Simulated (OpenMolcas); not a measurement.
Multiconfigurational calculation for Hf²⁺

Hf²⁺. Computed at this level: state-averaged CASSCF, active space 2 electrons in the shell 5d, basis ANO-RCC-VTZP, X2C scalar Hamiltonian, spin-orbit coupling by RASSI with atomic mean-field integrals (OpenMolcas).

## The input
```
&GATEWAY
Coord
1

Hf 0.0 0.0 0.0
Basis=ANO-RCC-VTZP
Group=XYZ
NoMove
AngMom=0.0 0.0 0.0
AMFI
RX2C
&SEWARD
&RASSCF
FileOrb=start.orb
Symmetry=1
Spin=3
nActEl=2 0 0
Inactive=15 19
Ras2=5 0
CIRoot=10 10 1
SDav=10
CIMx=300
Iter=120 100
PrWF=0.3
OrbListing=Nothing
MaxOrb=0
Atom
>>> COPY $Project.JobIph JOB001
&RASSCF
FileOrb=start.orb
Symmetry=1
Spin=1
nActEl=2 0 0
Inactive=15 19
Ras2=5 0
CIRoot=15 15 1
SDav=15
CIMx=300
Iter=120 100
PrWF=0.3
OrbListing=Nothing
MaxOrb=0
Atom
CIOnly
>>> COPY $Project.JobIph JOB002
&RASSI
NrOfJobIphs=2 10 15
1 2 3 4 5 6 7 8 9 10
1 2 3 4 5 6 7 8 9 10 11 12 13 14 15
IphNames
JOB001
JOB002
EJob
SpinOrbit
DIPRint=1.0
SOCoupling=1000.0
Subsets=2
MEES
Property=10
'ANGMOM' 1 'ANGMOM' 2 'ANGMOM' 3 'MLTPL  1' 1 'MLTPL  1' 2 'MLTPL  1' 3
'AMFI' 1 'AMFI' 2 'AMFI' 3 'MLTPL  2' 6
SOProperty=3
'ANGMOM' 1 'ANGMOM' 2 'ANGMOM' 3
```

The file start.orb holds starting orbitals from an earlier step. A driver script formed the levels outside the program, from RASSI's spin-orbit matrix and the active-space energies, averaged over the components of each term or state.

Hardware: 1 thread of Arm Neoverse V2, 24 GiB of memory available, shared host.

Run as:
```bash
OMP_NUM_THREADS=1 MOLCAS_MEM=2252 MOLCAS_PROJECT=a pymolcas a.inp > a.log  # once for each step of the input, in one work folder
```

## The program's output (extracts)
```
--- SEWARD ---
Basis set label: HF.ANO-RCC...8S7P5D3F2G1H.

      Electronic valence basis set:
      ------------------
      Associated Effective Charge  72.000000 au
      Associated Actual Charge     72.000000 au
      Nuclear Model: Point charge

      Shell  nPrim  nBasis  Cartesian Spherical Contaminant
         s      24       8        X
         p      21       7        X
         d      15       5                 X
         f      11       3                 X
         g       4       2                 X
         h       2       1                 X
RX2C
                  Relativistic X2C integrals
                  Atomic mean-field integrals
--- RASSCF ---
Wave function specifications:
      -----------------------------

      Number of closed shell electrons          68
      Number of electrons in active shells       2
      Max number of holes in RAS1 space          0
      Max nr of electrons in RAS3 space          0
      Number of inactive orbitals               34
      Number of active orbitals                  5
      Number of secondary orbitals              65
      Spin quantum number                      1.0
      State symmetry                             1
Orbital specifications:
      -----------------------

      Symmetry species                           1   2
                                                ag  au
      Frozen orbitals                            0   0
      Inactive orbitals                         15  19
      Active orbitals                            5   0
      RAS1 orbitals                              0   0
      RAS2 orbitals                              5   0
      RAS3 orbitals                              0   0
      Secondary orbitals                        31  34
      Deleted orbitals                           0   0
      Number of basis functions                 51  53
      Number of CSFs                            10
      Number of root(s) required                10
      Iter CI   SX   CI       RASSCF       Energy    max ROT     max BLB   max BLB  Level Ln srch  Step   QN
          iter iter root      energy       change     param      element    value   shift minimum  type update
 Nr of preliminary CI iterations:   1
      Total energies have been shifted. Add               -15000.00 au
        1   1   10    0   -74.02514238    0.00E+00   1.67E-01*   2  23 1 -5.83E-02*  0.00   0.00    SX    NO
        2   1   11    0   -74.05084994   -2.57E-02*  4.13E-02   15  34 2 -5.89E-02*  0.00   0.00    SX    NO
        3   1   11    0   -74.05046455    3.85E-04*  3.26E-02   13  32 2  8.43E-02*  0.00   0.00    SX    NO
        4   1   11    0   -74.04864342    1.82E-03*  2.79E-02   10  29 2 -1.06E-01*  0.00   0.00    SX    NO
        5   1   11    0   -74.04538467    3.26E-03*  1.90E-02   10  29 2  1.35E-01*  0.00   0.45    SX   YES
        6   1   11    0   -74.05301815   -7.63E-03*  4.51E-03   15  34 2 -5.37E-02*  0.00   0.72    QN   YES
        7   1    9    0   -74.05444615   -1.43E-03*  8.64E-05   13  39 2  4.88E-04*  0.00   1.00    QN   YES
        8   1    7    0   -74.05444648   -3.26E-07* -3.86E-05   17  23 2  8.54E-05   0.00   1.15    QN   YES
        9   1    6    0   -74.05444649   -1.09E-08*  1.87E-05    9  25 2 -8.52E-06   0.00   0.91    QN   YES
       10   1    5    0   -74.05444649   -4.00E-10  -1.98E-06   12  38 2 -2.28E-06   0.00   0.89    QN   YES
      Convergence after 10 iterations
       11   1    5    0   -74.05444649   -1.82E-12  -1.98E-06   15  21 1 -1.82E-07   0.00   0.89    QN   YES
      Natural orbitals and occupation numbers for root  1
      sym 1:   0.937822   0.937822  -0.000000   0.062178   0.062178
      Natural orbitals and occupation numbers for root  2
      sym 1:  -0.000000   0.173883   0.173883   0.826117   0.826117
      Natural orbitals and occupation numbers for root  3
      sym 1:   0.182077   0.817923   0.000000   0.817923   0.182077
::    RASSCF root number  1 Total energy: -15074.06741701
::    RASSCF root number  2 Total energy: -15074.06741701
::    RASSCF root number  3 Total energy: -15074.06741701
::    RASSCF root number  4 Total energy: -15074.06741701
::    RASSCF root number  5 Total energy: -15074.06741701
::    RASSCF root number  6 Total energy: -15074.06741701
::    RASSCF root number  7 Total energy: -15074.06741701
::    RASSCF root number  8 Total energy: -15074.02418194
::    RASSCF root number  9 Total energy: -15074.02418194
::    RASSCF root number 10 Total energy: -15074.02418194
--- RASSCF ---
Wave function specifications:
      -----------------------------

      Number of closed shell electrons          68
      Number of electrons in active shells       2
      Max number of holes in RAS1 space          0
      Max nr of electrons in RAS3 space          0
      Number of inactive orbitals               34
      Number of active orbitals                  5
      Number of secondary orbitals              65
      Spin quantum number                      0.0
      State symmetry                             1
Orbital specifications:
      -----------------------

      Symmetry species                           1   2
                                                ag  au
      Frozen orbitals                            0   0
      Inactive orbitals                         15  19
      Active orbitals                            5   0
      RAS1 orbitals                              0   0
      RAS2 orbitals                              5   0
      RAS3 orbitals                              0   0
      Secondary orbitals                        31  34
      Deleted orbitals                           0   0
      Number of basis functions                 51  53
      Number of CSFs                            15
      Number of root(s) required                15
      Iter CI   SX   CI       RASSCF       Energy    max ROT     max BLB   max BLB  Level Ln srch  Step   QN
          iter iter root      energy       change     param      element    value   shift minimum  type update
 Nr of preliminary CI iterations:   1
        1   1    0    0-15074.01079485    0.00E+00   0.00E+00   17  25 1 -3.55E-03*  0.00   0.00    SX    NO
      Natural orbitals and occupation numbers for root  1
      sym 1:   0.571429   0.571429   0.020224   0.327022   0.509897
      Natural orbitals and occupation numbers for root  2
      sym 1:   0.571429   0.550099   0.059713   0.571429   0.247331
      Natural orbitals and occupation numbers for root  3
      sym 1:   0.017903   0.333409   0.571429   0.571429   0.505831
::    RASSCF root number  1 Total energy: -15074.03000132
::    RASSCF root number  2 Total energy: -15074.03000132
::    RASSCF root number  3 Total energy: -15074.03000132
::    RASSCF root number  4 Total energy: -15074.03000132
::    RASSCF root number  5 Total energy: -15074.03000132
::    RASSCF root number  6 Total energy: -15074.00982495
::    RASSCF root number  7 Total energy: -15074.00982495
::    RASSCF root number  8 Total energy: -15074.00982495
::    RASSCF root number  9 Total energy: -15074.00982495
::    RASSCF root number 10 Total energy: -15074.00982495
::    RASSCF root number 11 Total energy: -15074.00982495
::    RASSCF root number 12 Total energy: -15074.00982495
::    RASSCF root number 13 Total energy: -15074.00982495
::    RASSCF root number 14 Total energy: -15074.00982495
::    RASSCF root number 15 Total energy: -15073.92349157
--- RASSI ---
SPIN-FREE ENERGIES:
  (Shifted by EMIN (a.u.) =     -15074.0674170103)

 SF State       Relative EMIN(au)   Rel lowest level(eV)    D:o, cm**(-1)      L_eff

     1             0.0000000000        0.0000000000              0.0000         3.0
     2             0.0000000000        0.0000000000              0.0000         3.0
     3             0.0000000000        0.0000000000              0.0000         3.0
     4             0.0000000000        0.0000000000              0.0000         3.0
     5             0.0000000000        0.0000000000              0.0000         3.0
     6             0.0000000000        0.0000000000              0.0000         3.0
     7             0.0000000000        0.0000000000              0.0000         3.0
    11             0.0374156905        1.0181328060           8211.7949         2.0
    12             0.0374156905        1.0181328060           8211.7949         2.0
    13             0.0374156905        1.0181328060           8211.7949         2.0
    14             0.0374156905        1.0181328060           8211.7949         2.0
    15             0.0374156905        1.0181328060           8211.7949         2.0
    10             0.0432350719        1.1764862420           9489.0015         1.0
     8             0.0432350719        1.1764862420           9489.0015         1.0
     9             0.0432350719        1.1764862420           9489.0015         1.0
    16             0.0575920574        1.5671597188          12639.9956         4.0
    17             0.0575920574        1.5671597188          12639.9956         4.0
    18             0.0575920574        1.5671597188          12639.9956         4.0
    19             0.0575920574        1.5671597188          12639.9956         4.0
    20             0.0575920574        1.5671597188          12639.9956         4.0
    21             0.0575920574        1.5671597188          12639.9956         4.0
    22             0.0575920574        1.5671597188          12639.9956         4.0
    23             0.0575920574        1.5671597188          12639.9956         4.0
    24             0.0575920574        1.5671597188          12639.9956         4.0
    25             0.1439254383        3.9164106935          31587.9825         0.0
     Dipole printing threshold changed to   1.00000000E+00
Eigenvalues of complex Hamiltonian:
   -----------------------------------
  (Shifted by EMIN (a.u.) =     -15074.0674170103)

 SO State       Relative EMIN(au)   Rel lowest level(eV)    D:o, cm**(-1)     J-value

     1            -0.0176043968        0.0000000000              0.0000         1.7
     2            -0.0176043968        0.0000000000              0.0000         1.1
     3            -0.0176043968        0.0000000000              0.0000         1.5
     4            -0.0176043968        0.0000000000              0.0000         1.7
     5            -0.0176043968        0.0000000000              0.0000         1.8
     6            -0.0037622902        0.3766629076           3037.9912         2.8
     7            -0.0037622902        0.3766629076           3037.9912         2.6
     8            -0.0037622902        0.3766629076           3037.9912         1.5
     9            -0.0037622902        0.3766629076           3037.9912         2.3
    10            -0.0037622902        0.3766629076           3037.9912         2.1
    11            -0.0037622902        0.3766629076           3037.9912         2.4
    12            -0.0037622902        0.3766629076           3037.9912         2.6
    13             0.0100948160        0.7537339770           6079.2745         2.6
    14             0.0100948160        0.7537339770           6079.2745         3.4
    15             0.0100948160        0.7537339770           6079.2745         2.7
    16             0.0100948160        0.7537339770           6079.2745         3.6
    17             0.0100948160        0.7537339770           6079.2745         2.3
    18             0.0100948160        0.7537339770           6079.2745         3.5
    19             0.0100948160        0.7537339770           6079.2745         2.9
    20             0.0100948160        0.7537339770           6079.2745         3.6
    21             0.0100948160        0.7537339770           6079.2745         3.7
    22             0.0322351309        1.3562026374          10938.5120         1.0
    23             0.0322351309        1.3562026374          10938.5120         2.0
    24             0.0322351309        1.3562026374          10938.5120         1.3
    25             0.0322351309        1.3562026374          10938.5120         1.6
    26             0.0322351309        1.3562026374          10938.5120         1.7
    27             0.0326573618        1.3676921257          11031.1809         0.0
    28             0.0394727817        1.5531491496          12526.9927         0.6
    29             0.0394727817        1.5531491496          12526.9927         0.6
    30             0.0394727817        1.5531491496          12526.9927         1.0
    31             0.0547331576        1.9684051334          15876.2581         1.0
    32             0.0547331576        1.9684051334          15876.2581         1.0
    33             0.0547331576        1.9684051334          15876.2581         1.8
    34             0.0547331576        1.9684051334          15876.2581         2.0
    35             0.0547331576        1.9684051334          15876.2581         1.8
    36             0.0587841121        2.0786372208          16765.3398         3.3
    37             0.0587841121        2.0786372208          16765.3398         3.8
    38             0.0587841121        2.0786372208          16765.3398         2.5
    39             0.0587841121        2.0786372208          16765.3398         1.9
    40             0.0587841121        2.0786372208          16765.3398         3.6
    41             0.0587841121        2.0786372208          16765.3398         3.7
Weights of the five most important spin-orbit-free states for each spin-orbit state.

 SO State  Total energy (au)           Spin-free states, spin, and weights
 -------------------------------------------------------------------------------------------------------
    1        -0.017604       5 1.0  0.2860    7 1.0  0.2414    4 1.0  0.1601    3 1.0  0.1418    1 1.0  0.0482
    2        -0.017604       6 1.0  0.2547    2 1.0  0.2136    4 1.0  0.1974    7 1.0  0.0977    5 1.0  0.0911
    3        -0.017604       1 1.0  0.2081    2 1.0  0.1885    6 1.0  0.1542    4 1.0  0.1368    7 1.0  0.1175
    4        -0.017604       2 1.0  0.1822    3 1.0  0.1612    7 1.0  0.1539    1 1.0  0.1373    6 1.0  0.1355
    5        -0.017604       3 1.0  0.2334    1 1.0  0.2184    5 1.0  0.1917    6 1.0  0.1005    4 1.0  0.0821
    6        -0.003762       3 1.0  0.2790    4 1.0  0.2168    7 1.0  0.1902    2 1.0  0.1246    6 1.0  0.0766
    7        -0.003762       1 1.0  0.3287    5 1.0  0.1912    4 1.0  0.1682    3 1.0  0.1083    2 1.0  0.0976
    8        -0.003762       6 1.0  0.6031    4 1.0  0.1532    7 1.0  0.1217    3 1.0  0.0508    1 1.0  0.0309
    9        -0.003762       5 1.0  0.4017    7 1.0  0.3566    2 1.0  0.1160    4 1.0  0.0543    3 1.0  0.0370
   10        -0.003762       1 1.0  0.2692    2 1.0  0.2511    6 1.0  0.1811    4 1.0  0.1067    5 1.0  0.0886
   11        -0.003762       4 1.0  0.2397    3 1.0  0.2116    1 1.0  0.1474    2 1.0  0.1461    7 1.0  0.1282
   12        -0.003762       3 1.0  0.2814    2 1.0  0.2502    5 1.0  0.1938    1 1.0  0.1349    7 1.0  0.0672
```

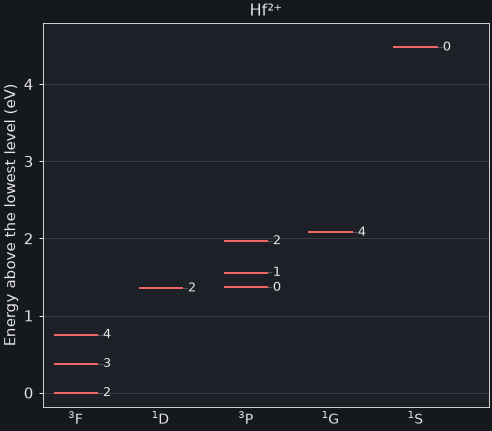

Fig. 1: Level diagram of Hf²⁺ (hafnium, Z = 72). The lowest level is 5d² ³F₂. The first excited level, 5d² ³F₃, lies at 0.377 eV. The ground term spreads over 0.754 eV in the order J = 2, 3, 4, a normal multiplet. All levels drawn have even parity, so no electric dipole line joins them. The leading LS term holds 90 % of a level on average, 95 % of the ground level. The ground level has g = 0.682. Spin-orbit coupling puts the ground level 0.479 eV below the lowest spin-free term.

```csv
Configuration,Level,E (eV),LS purity (%)
5d²,³F₂,0,95
5d²,³F₃,0.3767,100
5d²,³F₄,0.7537,98
5d²,¹D₂,1.356,62
5d²,³P₀,1.368,97
5d²,³P₁,1.553,100
5d²,³P₂,1.968,66
5d²,¹G₄,2.079,98
5d²,¹S₀,4.479,97
```

## Summary

- outcome: converged
- lowest level: 5d² ³F₂
- first excited level: 5d² ³F₃, 3,038 cm⁻¹
- energy of the lowest spin-free term: −15074.06742 hartree
- energy of the lowest spin-orbit level: −15074.08502 hartree
- largest spread among components of a term: 0.0 cm⁻¹
- wall time: 5.7 s

## Remarks

Without dynamic correlation the splittings between terms come out too large, often by 20 to 50 %. Caveats: only configurations of the active space are included.
